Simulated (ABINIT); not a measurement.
# TePb (Fm-3m): G0W0 with ABINIT, start to end, part 2 of 3

Wanted: ground state, empty states, screening and self-energy for TePb (Fm-3m).

ABINIT 10.8.3; LDA and many-body steps on it, plane waves. Known limits of the many-body steps: not at the basis limit; model gap, bands may invert with spin-orbit coupling; exchange with frozen shells missing; mesh may overstate the screening; no spin-orbit coupling; coarse k mesh.

So far. Step 2 (Ground state): The gap is direct, at (0.500, 0.000, 0.000).

**3. Bands along the symmetry lines**

Level of this step: DFT, LDA, plane waves, norm-conserving pseudopotentials (ABINIT).

The cheap functional maps the bands first; the places of the edges decide which points the dearer methods must see.

Contents of run.abi:

```
acell 3*1.0 Angstrom
rprim 
  0.000000000000 3.231000000000 3.231000000000
  3.231000000000 -0.000000000000 3.231000000000
  3.231000000000 3.231000000000 -0.000000000000
ntypat 2
znucl 52 82
natom 2
typat 1 2
xred 
  0.500000000000 0.500000000000 0.500000000000
  0.000000000000 0.000000000000 0.000000000000
pp_dirpath "pseudos"
pseudos "Te.upf, Pb.upf"
ecut 34
iscf -2
irdden 1
kptopt 0
nkpt 50
kpt 
  0.00000000 0.00000000 0.00000000
  0.06250000 0.00000000 0.06250000
  0.12500000 0.00000000 0.12500000
  0.18750000 0.00000000 0.18750000
  0.25000000 0.00000000 0.25000000
  0.31250000 0.00000000 0.31250000
  0.37500000 0.00000000 0.37500000
  0.43750000 0.00000000 0.43750000
  0.50000000 0.00000000 0.50000000
  0.51562500 0.03125000 0.51562500
  0.53125000 0.06250000 0.53125000
  0.54687500 0.09375000 0.54687500
  0.56250000 0.12500000 0.56250000
  0.57812500 0.15625000 0.57812500
  0.59375000 0.18750000 0.59375000
  0.60937500 0.21875000 0.60937500
  0.62500000 0.25000000 0.62500000
  0.37500000 0.37500000 0.75000000
  0.32812500 0.32812500 0.65625000
  0.28125000 0.28125000 0.56250000
  0.23437500 0.23437500 0.46875000
  0.18750000 0.18750000 0.37500000
  0.14062500 0.14062500 0.28125000
  0.09375000 0.09375000 0.18750000
  0.04687500 0.04687500 0.09375000
  0.00000000 0.00000000 0.00000000
  0.06250000 0.06250000 0.06250000
  0.12500000 0.12500000 0.12500000
  0.18750000 0.18750000 0.18750000
  0.25000000 0.25000000 0.25000000
  0.31250000 0.31250000 0.31250000
  0.37500000 0.37500000 0.37500000
  0.43750000 0.43750000 0.43750000
  0.50000000 0.50000000 0.50000000
  0.50000000 0.46875000 0.53125000
  0.50000000 0.43750000 0.56250000
  0.50000000 0.40625000 0.59375000
  0.50000000 0.37500000 0.62500000
  0.50000000 0.34375000 0.65625000
  0.50000000 0.31250000 0.68750000
  0.50000000 0.28125000 0.71875000
  0.50000000 0.25000000 0.75000000
  0.50000000 0.21875000 0.71875000
  0.50000000 0.18750000 0.68750000
  0.50000000 0.15625000 0.65625000
  0.50000000 0.12500000 0.62500000
  0.50000000 0.09375000 0.59375000
  0.50000000 0.06250000 0.56250000
  0.50000000 0.03125000 0.53125000
  0.50000000 0.00000000 0.50000000
istwfk *1
nband 22
nbdbuf 2
tolwfr 1e-08
nstep 40
prtwf 0
prtvol 0
indata_prefix "in"
outdata_prefix "out"
tmpdata_prefix "tmp"
```

Started as:

```
> OMP_NUM_THREADS=1 mpirun -n 4 abinit run.abi > log
```

Numbers of over 12 decimals in the logs are rounded to 6 here.

Log:

```text
.Version 10.8.3 of ABINIT. v10.8.2 released Aug 2026.

 Symmetries : space group Fm -3 m (#225); Bravais cF (face-center cubic)
[... echo of the input left out ...]
== DATASET  1 ==================================================================
-   mpi_nproc: 4, omp_nthreads: 1 (-1 if OMP is not activated)

--- !DatasetInfo
iteration_state: {dtset: 1, }
dimensions: {natom: 2, nkpt: 50, mband: 22, nsppol: 1, nspinor: 1, nspden: 1, mpw: 4338, }
cutoff_energies: {ecut:  34.0, pawecutdg:  -1.0, }
electrons: {nelect:   3.00000000E+01, charge:   0.00000000E+00, occopt:   1.00000000E+00, tsmear:   1.00000000E-02, }

 Real(R)+Recip(G) space primitive vectors, cartesian coordinates (Bohr,Bohr^-1):
 R(1)=  0.0000000  6.1057051  6.1057051  G(1)= -0.0818906  0.0818906  0.0818906
 R(2)=  6.1057051  0.0000000  6.1057051  G(2)=  0.0818906 -0.0818906  0.0818906
 R(3)=  6.1057051  6.1057051  0.0000000  G(3)=  0.0818906  0.0818906 -0.0818906
 Unit cell volume ucvol=  4.5523692E+02 bohr^3
 Angles (23,13,12)=  6.00000000E+01  6.00000000E+01  6.00000000E+01 degrees

 getcut: wavevector=  0.0000  0.0000  0.0000  ngfft=  48  48  48
         ecut(hartree)=     34.000   => boxcut(ratio)=   2.11780

--- Pseudopotential description ------------------------------------------------
- Te Generated using ONCVPSP code by D. R. Hamann
- 52.00000  16.00000  180309                  znucl, zion, pspdat
12 -1012 2 -1 1278                            pspcod,pspxc,lmax,lloc,mmax
     nproj     2     2     2
  pspatm : epsatm=   36.15519577
         --- l  ekb(1:nproj) -->
             0    6.378114    0.800275
             1    5.754725    1.077586
             2   -5.964186   -1.845108
 pspatm: atomic psp has been read  and splines computed

- Pb Generated using ONCVPSP code by D. R. Hamann
- 82.00000  14.00000  180309                  znucl, zion, pspdat
12 -1012 2 -1 1638                            pspcod,pspxc,lmax,lloc,mmax
     nproj     2     2     2
  pspatm : epsatm=   44.14136491
         --- l  ekb(1:nproj) -->
[...]
pspatm: atomic psp has been read  and splines computed

--------------------------------------------------------------------------------

================================================================================
 prteigrs : about to open file out_EIG
 Non-SCF case, kpt    1 (  0.00000  0.00000  0.00000), residuals and eigenvalues=
  1.97E-09  5.12E-09  9.94E-10  1.59E-09  2.32E-09  5.50E-09  6.88E-09  1.59E-09
  3.31E-09  8.23E-09  2.89E-09  5.68E-09  2.83E-09  5.08E-09  7.38E-09  4.76E-09
  4.14E-09  9.30E-09  8.78E-09  4.75E-09  5.66E-09  5.07E-05
 -1.1828E+00 -1.1828E+00 -1.1826E+00 -1.1826E+00 -1.1826E+00 -4.6734E-01
 -4.6734E-01 -4.6689E-01 -4.6689E-01 -4.6689E-01 -3.0080E-01 -6.8403E-02
[...]
3.5823E-01  3.5823E-01  3.5823E-01  4.1666E-01
 Non-SCF case, kpt    2 (  0.06250  0.00000  0.06250), residuals and eigenvalues=
  8.61E-09  8.59E-09  2.48E-09  3.98E-09  7.27E-09  3.08E-09  8.02E-09  2.43E-09
[...]
3.4703E-01  3.6634E-01  3.6634E-01  4.2685E-01
 Non-SCF case, kpt    3 (  0.12500  0.00000  0.12500), residuals and eigenvalues=
[...]
3.2741E-01  3.8809E-01  3.8809E-01  4.3287E-01
[...]
Non-SCF case, kpt   49 (  0.50000  0.03125  0.53125), residuals and eigenvalues=
[...]
Non-SCF case, kpt   50 (  0.50000  0.00000  0.50000), residuals and eigenvalues=
[...]
--- !ResultsGS
iteration_state: {dtset: 1, }
comment   : Summary of ground state results
lattice_vectors:
- [  0.0000000,   6.1057051,   6.1057051, ]
- [  6.1057051,  -0.0000000,   6.1057051, ]
- [  6.1057051,   6.1057051,  -0.0000000, ]
lattice_lengths: [   8.63477,    8.63477,    8.63477, ]
lattice_angles: [ 60.000,  60.000,  60.000, ] # degrees, (23, 13, 12)
lattice_volume:   4.5523692E+02
convergence: {deltae:  0.000E+00, res2:  0.000E+00, residm:  9.976E-09, diffor:  0.000E+00, }
etotal    :  -1.74919342E+02
entropy   :   0.00000000E+00
fermie    :   1.42413081E-01
cartesian_stress_tensor: null
pressure_GPa: null
xred      :
- [  5.0000E-01,   5.0000E-01,   5.0000E-01, Te]
- [  0.0000E+00,   0.0000E+00,   0.0000E+00, Pb]
cartesian_forces: null
force_length_stats: {min: null, max: null, mean: null, }

 Integrated electronic density in atomic spheres:
 ------------------------------------------------
 Atom  Sphere_radius  Integrated_density
[...]
================================================================================

 ----iterations are completed or convergence reached----

 Mean square residual over all n,k,spin=   51.139E-10; max=  99.761E-10
 reduced coordinates (array xred) for    2 atoms
       0.500000000000      0.500000000000      0.500000000000
       0.000000000000      0.000000000000      0.000000000000

 cartesian coordinates (angstrom) at end:
    1      3.231000     3.231000     3.231000
    2      0.000000     0.000000     0.000000
 length scales=  1.889726125908  1.889726125908  1.889726125908 bohr
              =  1.000000000000  1.000000000000  1.000000000000 angstroms
 prteigrs : about to open file out_EIG
 Eigenvalues (hartree) for nkpt=  50  k points:
 kpt#   1, nband= 22, wtk=  1.00000, kpt=  0.0000  0.0000  0.0000 (reduced coord)
[...]
kpt#   2, nband= 22, wtk=  1.00000, kpt=  0.0625  0.0000  0.0625 (reduced coord)
[...]
kpt#   3, nband= 22, wtk=  1.00000, kpt=  0.1250  0.0000  0.1250 (reduced coord)
[...]
kpt#  49, nband= 22, wtk=  1.00000, kpt=  0.5000  0.0313  0.5313 (reduced coord)
[...]
0.33571    0.34218    0.38449    0.52708    0.54162    0.54879
 kpt#  50, nband= 22, wtk=  1.00000, kpt=  0.5000  0.0000  0.5000 (reduced coord)
  -1.18284   -1.18282   -1.18262   -1.18259   -1.18259   -0.46975   -0.46726   -0.46692
  -0.46592   -0.46592   -0.23939   -0.12925   -0.02222    0.04063    0.04063    0.26425
   0.34148    0.34148    0.38546    0.52406    0.54506    0.55316

== END DATASET(S) ==============================================================
================================================================================

 -outvars: echo values of variables after computation  --------
            nband          22
             nkpt          50
          spgroup         225
 [... the other variables as echoed above ...]

 Calculation completed.
```

The job ended after 53 s (4 MPI ranks of Intel Xeon at 2.80GHz (Skylake/Cascade Lake), shared host; peak memory 0.36 GiB; 3.5 min of CPU time).

This step gave:

| Item | Value |
| --- | --- |
| gap | 0.6555 eV |
| k of the valence top | 0.5, 0.5, 0.5 |
| k of the conduction bottom | 0.5, 0.5, 0.5 |
| least direct gap | 0.6555 eV |

The gap is 0.656 eV, as in the run before at this level.

Electronic bands along the path, in eV, zero at the top of the highest filled band:

```csv
point,band 12,band 13,band 14,band 15,band 16,band 17,band 18,band 19
Γ,-5.74,-1.31,-1.31,-1.31,4.03,4.03,4.03,5.87
X,-7.39,-4.48,-2.77,-2.77,3.32,5.42,5.42,6.61
U,-8.04,-4.10,-2.27,-2.07,3.54,3.75,5.14,5.89
jump to K,-8.04,-4.10,-2.27,-2.07,3.54,3.75,5.14,5.89
Γ,-5.74,-1.31,-1.31,-1.31,4.03,4.03,4.03,5.87
L,-8.65,-0.84,-0.84,0.00,0.66,1.24,1.24,8.37
W,-8.07,-3.76,-3.76,-0.32,1.61,5.22,5.22,6.83
X,-7.39,-4.48,-2.77,-2.77,3.32,5.42,5.42,6.61
```

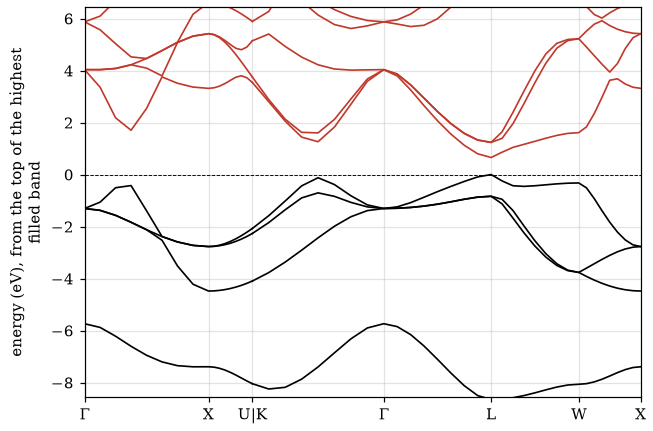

Electronic bands along the path; lines of filled and empty bands in two colours.

**4. Empty states on the mesh, 4×4×4 mesh, 63 bands**

The sums over transitions need many empty states on a uniform mesh; this step solves for them.

Contents of run.abi:

```
acell 3*1.0 Angstrom
rprim 
  0.000000000000 3.231000000000 3.231000000000
  3.231000000000 -0.000000000000 3.231000000000
  3.231000000000 3.231000000000 -0.000000000000
ntypat 2
znucl 52 82
natom 2
typat 1 2
xred 
  0.500000000000 0.500000000000 0.500000000000
  0.000000000000 0.000000000000 0.000000000000
pp_dirpath "pseudos"
pseudos "Te.upf, Pb.upf"
ecut 34
ngkpt 4 4 4
nshiftk 1
shiftk 0 0 0
kptopt 1
chksymbreak 0
iscf -2
irdden 1
istwfk *1
nband 63
nbdbuf 4
tolwfr 1e-09
nstep 60
prtvol 0
indata_prefix "in"
outdata_prefix "out"
tmpdata_prefix "tmp"
```

Log:

```text
.Version 10.8.3 of ABINIT. v10.8.2 released Aug 2026.

 Symmetries : space group Fm -3 m (#225); Bravais cF (face-center cubic)
[... echo of the input left out ...]
== DATASET  1 ==================================================================
-   mpi_nproc: 4, omp_nthreads: 1 (-1 if OMP is not activated)

--- !DatasetInfo
iteration_state: {dtset: 1, }
dimensions: {natom: 2, nkpt: 8, mband: 63, nsppol: 1, nspinor: 1, nspden: 1, mpw: 4338, }
cutoff_energies: {ecut:  34.0, pawecutdg:  -1.0, }
electrons: {nelect:   3.00000000E+01, charge:   0.00000000E+00, occopt:   1.00000000E+00, tsmear:   1.00000000E-02, }

 Real(R)+Recip(G) space primitive vectors, cartesian coordinates (Bohr,Bohr^-1):
 R(1)=  0.0000000  6.1057051  6.1057051  G(1)= -0.0818906  0.0818906  0.0818906
 R(2)=  6.1057051  0.0000000  6.1057051  G(2)=  0.0818906 -0.0818906  0.0818906
 R(3)=  6.1057051  6.1057051  0.0000000  G(3)=  0.0818906  0.0818906 -0.0818906
 Unit cell volume ucvol=  4.5523692E+02 bohr^3
 Angles (23,13,12)=  6.00000000E+01  6.00000000E+01  6.00000000E+01 degrees

 getcut: wavevector=  0.0000  0.0000  0.0000  ngfft=  48  48  48
         ecut(hartree)=     34.000   => boxcut(ratio)=   2.11780

--- Pseudopotential description ------------------------------------------------
- Te Generated using ONCVPSP code by D. R. Hamann
- 52.00000  16.00000  180309                  znucl, zion, pspdat
12 -1012 2 -1 1278                            pspcod,pspxc,lmax,lloc,mmax
     nproj     2     2     2
  pspatm : epsatm=   36.15519577
         --- l  ekb(1:nproj) -->
             0    6.378114    0.800275
             1    5.754725    1.077586
             2   -5.964186   -1.845108
 pspatm: atomic psp has been read  and splines computed

- Pb Generated using ONCVPSP code by D. R. Hamann
- 82.00000  14.00000  180309                  znucl, zion, pspdat
12 -1012 2 -1 1638                            pspcod,pspxc,lmax,lloc,mmax
     nproj     2     2     2
  pspatm : epsatm=   44.14136491
         --- l  ekb(1:nproj) -->
[...]
pspatm: atomic psp has been read  and splines computed

--------------------------------------------------------------------------------

================================================================================
 prteigrs : about to open file out_EIG
 Non-SCF case, kpt    1 (  0.00000  0.00000  0.00000), residuals and eigenvalues=
  1.20E-10  5.38E-10  1.40E-10  6.36E-10  7.17E-10  2.20E-10  6.65E-10  3.28E-10
  5.65E-10  7.06E-10  3.86E-10  2.09E-10  1.09E-10  2.77E-10  6.44E-10  3.01E-10
  6.13E-10  7.37E-10  1.92E-10  4.00E-10  5.06E-10  5.03E-10  2.03E-10  3.65E-10
[...]
5.40E-10  9.61E-10  6.27E-10  4.47E-10  6.89E-10  4.44E-09  5.63E-10
 -1.1828E+00 -1.1828E+00 -1.1826E+00 -1.1826E+00 -1.1826E+00 -4.6734E-01
 -4.6734E-01 -4.6689E-01 -4.6689E-01 -4.6689E-01 -3.0080E-01 -6.8403E-02
  9.4439E-02  9.4439E-02  9.4439E-02  2.9069E-01  2.9069E-01  2.9069E-01
[...]
1.3043E+00  1.3043E+00  1.3075E+00  1.3075E+00  1.3075E+00  1.3531E+00
  1.3531E+00  1.3531E+00  1.4183E+00  1.4183E+00  1.4183E+00  1.4252E+00
[...]
prteigrs : prtvol=0 or 1, do not print more k-points.

--- !ResultsGS
iteration_state: {dtset: 1, }
comment   : Summary of ground state results
lattice_vectors:
- [  0.0000000,   6.1057051,   6.1057051, ]
- [  6.1057051,  -0.0000000,   6.1057051, ]
- [  6.1057051,   6.1057051,  -0.0000000, ]
lattice_lengths: [   8.63477,    8.63477,    8.63477, ]
lattice_angles: [ 60.000,  60.000,  60.000, ] # degrees, (23, 13, 12)
lattice_volume:   4.5523692E+02
convergence: {deltae:  0.000E+00, res2:  0.000E+00, residm:  9.879E-10, diffor:  0.000E+00, }
etotal    :  -1.74919342E+02
entropy   :   0.00000000E+00
fermie    :   1.42413081E-01
cartesian_stress_tensor: null
pressure_GPa: null
xred      :
- [  5.0000E-01,   5.0000E-01,   5.0000E-01, Te]
- [  0.0000E+00,   0.0000E+00,   0.0000E+00, Pb]
cartesian_forces: null
force_length_stats: {min: null, max: null, mean: null, }

 Integrated electronic density in atomic spheres:
 ------------------------------------------------
 Atom  Sphere_radius  Integrated_density
[...]
================================================================================

 ----iterations are completed or convergence reached----

 Mean square residual over all n,k,spin=   52.661E-11; max=  98.791E-11
 reduced coordinates (array xred) for    2 atoms
       0.500000000000      0.500000000000      0.500000000000
       0.000000000000      0.000000000000      0.000000000000

 cartesian coordinates (angstrom) at end:
    1      3.231000     3.231000     3.231000
    2      0.000000     0.000000     0.000000
 length scales=  1.889726125908  1.889726125908  1.889726125908 bohr
              =  1.000000000000  1.000000000000  1.000000000000 angstroms
 prteigrs : about to open file out_EIG
 Eigenvalues (hartree) for nkpt=   8  k points:
 kpt#   1, nband= 63, wtk=  0.01563, kpt=  0.0000  0.0000  0.0000 (reduced coord)
[...]
1.18197    1.18197    1.18197    1.22072    1.27591    1.28453    1.28453    1.30425
   1.30425    1.30425    1.30748    1.30748    1.30748    1.35308    1.35308    1.35308
   1.41830    1.41830    1.41830    1.42520    1.42520    1.42520    1.45563
 prteigrs : prtvol=0 or 1, do not print more k-points.

== END DATASET(S) ==============================================================
================================================================================

 -outvars: echo values of variables after computation  --------
            nband          63
             nkpt           8
          spgroup         225
 [... the other variables as echoed above ...]

 Calculation completed.
```

Elapsed: 74 s, on 4 MPI ranks; peak memory 0.33 GiB.

Numbers from this step:

```yaml
gap: 0.6555 eV
k_of_the_valence_top: 0.5, 0, 0
k_of_the_conduction_bottom: 0.5, 0, 0
least_direct_gap: 0.6555 eV
k_points_computed: 8
lowest_point_of_the_top_converged_band_above_the_valence_top: 34.72 eV
```

On this mesh the gap is 0.656 eV.

**5. Screening, 4×4×4 mesh, 59 bands, screening to 106.1 eV**

The RPA dielectric matrix is built and inverted for each q.

This step: RPA screening on LDA, plane waves, norm-conserving pseudopotentials.

run.abi, as its differences from that of step 4:

```diff
@@ -20,10 +20,11 @@
 chksymbreak 0
-iscf -2
-irdden 1
 istwfk *1
-nband 63
-nbdbuf 4
-tolwfr 1e-09
-nstep 60
-prtvol 0
+occopt 1
+irdwfk 1
+optdriver 3
+nband 59
+ecuteps 3.9
+inclvkb 2
+awtr 1
+symchi 1
 indata_prefix "in"
```

Log:

```text
.Version 10.8.3 of ABINIT. v10.8.2 released Aug 2026.

 Symmetries : space group Fm -3 m (#225); Bravais cF (face-center cubic)
[... echo of the input left out ...]
== DATASET  1 ==================================================================
-   mpi_nproc: 4, omp_nthreads: 1 (-1 if OMP is not activated)

--- !DatasetInfo
iteration_state: {dtset: 1, }
dimensions: {natom: 2, nkpt: 8, mband: 59, nsppol: 1, nspinor: 1, nspden: 1, mpw: 4338, }
cutoff_energies: {ecut:  34.0, pawecutdg:  -1.0, }
electrons: {nelect:   3.00000000E+01, charge:   0.00000000E+00, occopt:   1.00000000E+00, tsmear:   1.00000000E-02, }

 SCREENING: Calculation of the susceptibility and dielectric matrices

 Based on a program developped by R.W. Godby, V. Olevano, G. Onida, and L. Reining.
 Incorporated in ABINIT by V. Olevano, G.-M. Rignanese, and M. Torrent.
.Using double precision arithmetic ; gwpc =  8

[... cell and pseudopotentials left out ...]
--------------------------------------------------------------------------------

 ==== K-mesh for the wavefunctions ====
 Number of points in the irreducible wedge :     8
[... list of points left out ...]
 Together with 48 symmetry operations and time-reversal symmetry
 yields    64 points in the full Brillouin Zone.

 ==== Q-mesh for the screening function ====
 Number of points in the irreducible wedge :     8
[... list of points left out ...]
 Together with 48 symmetry operations and time-reversal symmetry
 yields    64 points in the full Brillouin Zone.

 setmesh: FFT mesh size selected  =    30x   30x   30
          total number of points  =        27000

 vcoul_init : cutoff-mode = AUXILIARY_FUNCTION
 q-points for optical limit:   1
     1)      0.000010    0.000020    0.000030

- screening: taking advantage of time-reversal symmetry
- Maximum band index for partially occupied states nbvw = 15
- Remaining bands to be divided among processors   nbcw = 44
- Number of bands treated by each node ~11

 Number of electrons calculated from density =   30.0000; Expected =   30.0000
 average of density, n =  0.065900
 r_s =    1.5358
 omega_plasma =   24.7627 [eV]

 calculating chi0 at frequencies [eV] :
  1    0.000000E+00    0.000000E+00
  2    0.000000E+00    2.476267E+01

--------------------------------------------------------------------------------
  q-point number  1        q = ( 0.000000, 0.000000, 0.000000) [r.l.u.]
--------------------------------------------------------------------------------
[... chi0 elements left out ...]
 For q-point:  0.000010 0.000020 0.000030
  dielectric constant =  43.6835
  dielectric constant without local fields =  47.1420

  Average fulfillment of the sum rule on Im[epsilon] for q-point    1 :     51.61  [%]
[... wings left out ...]
  q-point number  2        q = ( 0.250000, 0.000000, 0.000000) [r.l.u.]
--------------------------------------------------------------------------------
[... chi0 elements left out ...]
  Average fulfillment of the sum rule on Im[epsilon] for q-point    2 :     73.84  [%]

 [... 6 further q-points ...]
```

The job ended after 5.9 min (4 MPI ranks; peak memory 0.79 GiB).

This step gave:

```
ε∞ with local fields, on this mesh, along the program's q direction : 43.68
the same without local fields                                       : 47.14
plasma frequency                                                    : 24.76 eV
plane waves in the screening matrix                                 : 169
```

Local fields lower ε∞ by 7 %.

(Continued in part 3 of 3.)

[Paths, hosts, dates, memory and timing lines, banners, echoed tables and standing remarks are left out of the program output.]

[Logs are printed without paths, hosts, clocks, repeated set-up lines and the standing remarks that a program may print on its own settings, such as how far it seeks lower states.]

[Runs of the session that timed out or met a known fault of the program may be left out.]

[Hosts, paths, dates, database ids (printed as entryN), source tags and the programs' standing remarks are cut or masked in the printed files.]

[G0W0 gaps are taken among the corrected bands and points alone; a level outside them can change the order at an edge.]

[Where the unnamed code stands beside ABINIT at settings called matched, ABINIT's density can come from a denser mesh and the files from another edition; pairs whose starting gaps differed by over 0.03 eV were left out, so agreement reads better than it is.]
